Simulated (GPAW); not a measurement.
Ti2Mo3 (slab)

The calculation's input:

```
from ase import Atoms
from ase.dft.bandgap import bandgap
from ase.io import write
from ase.units import Bohr
from gpaw import GPAW, PW, setup_paths
from gpaw.elf import elf_from_dft_calculation

setup_paths.insert(0, '.')

atoms = Atoms(['Mo', 'Ti', 'Mo', 'Ti', 'Mo'],
              cell=[[2.8479936316, 0, 0.0],
                    [-1.0646527624, 2.6415113517, 0.0],
                    [0.0, 0.0, 23.5014430068]],
              scaled_positions=[[0.0, 0.0, 0.3191293402],
                                [0.5, 0.5, 0.4095646701],
                                [0.0, 0.0, 0.5],
                                [0.5, 0.5, 0.5904353299],
                                [0.0, 0.0, 0.6808706598]],
              pbc=True)
atoms.pbc = (True, True, False)

calc = GPAW(mode=PW(450),
            xc='GGA_X_PBEINT+GGA_C_PBEINT',
            kpts={'size': (10, 10, 1), 'gamma': True},
            occupations={'name': 'fermi-dirac', 'width': 0.05},
            nbands=58,
            convergence={'density': 1e-05, 'energy': 1e-05},
            maxiter=150,
            poissonsolver={'dipolelayer': 'xy'},
            txt='gpaw.txt')
atoms.calc = calc
energy = atoms.get_potential_energy()
forces = atoms.get_forces()
calc.write('gs.gpw')
write('result.traj', atoms)
print(f'Energy: {energy:.6f} eV')
print('Forces (eV/A):')
print(forces.round(4))
print('Fermi level:', round(calc.get_fermi_level(), 4), 'eV')
print(f'Gap: {bandgap(calc)[0]:.4f} eV, direct: {bandgap(calc, direct=True)[0]:.4f} eV')

# fields on the real-space grid
write('density.cube', atoms, data=calc.get_pseudo_density() * Bohr**3)
write('potential.cube', atoms, data=calc.get_electrostatic_potential())
write('elf.cube', atoms, data=elf_from_dft_calculation(calc).data)
```

Command:

```sh
gpaw-setup -f GGA_X_PBEINT+GGA_C_PBEINT Mo Ti
OMP_NUM_THREADS=1 python run.py
```

Not relaxed (largest force 0.4 eV/Å).

Computed with GPAW Kohn-Sham DFT of a periodic cell, PBEint, PAW data sets made by gpaw-setup for the functional (GPAW).

> What can the converged valence pseudo-density and electron localisation function tell about the bonding?

Ti–Mo (2.66 Å): ρ is about 0.35 e/Å³ halfway; the ELF is about 0.30 at the midpoint (no shared electron pair shows on this line).

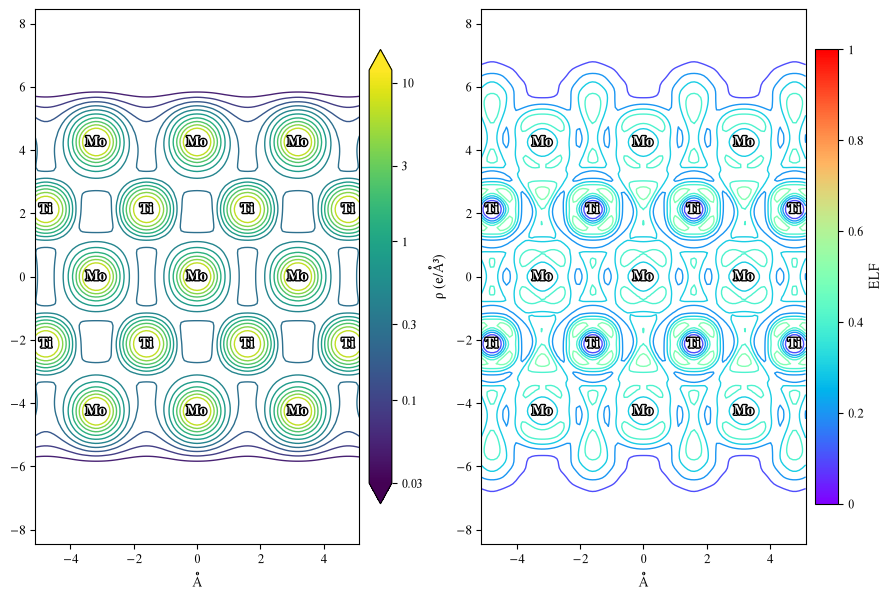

Computed valence pseudo-density and electron localisation function on the (11̄0) plane of the calculation cell, a cut from vacuum to vacuum, in this order. 

Core electrons are frozen (PAW), and the valence fields are smoothed inside the atomic spheres.

A run of the GPAW calculation behind this (5 atoms in its input) took 91 s of wall time on one thread of Intel Xeon 6975P-C (Granite Rapids). The host was shared with other jobs, which can slow a run.
